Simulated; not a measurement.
TaV: space group Cmmm (No. 65), a = 3.213 Å, b = 4.616 Å, c = 4.341 Å, α = 90.00°, β = 90.00°, γ = 90.00°. Geometry: the structure of a calculation's input, shown in its standard cell. Forms under 0.4 % of the area are left out.

### Which faces does the BFDH rule predict for this crystal?

The forms computed, by share of the surface:

| form | faces | d (Å) | share of area (%) |
| --- | --- | --- | --- |
| {001} | 2 | 4.341 | 46.0 |
| {110} | 4 | 2.637 | 41.5 |
| {020} | 2 | 2.308 | 12.6 |

Widths along a, b and c stand as 1.00 : 0.94 : 0.50.

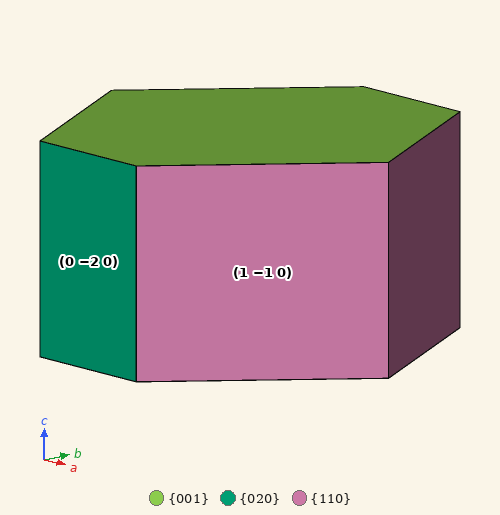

The computed shape, faces indexed. The rule is geometric and ignores bonding and growth conditions.

The PBE single point behind this (2 atoms in its input) was stopped at its time limit after 52 s of wall time on one thread (processor not recorded). The program was a development build.
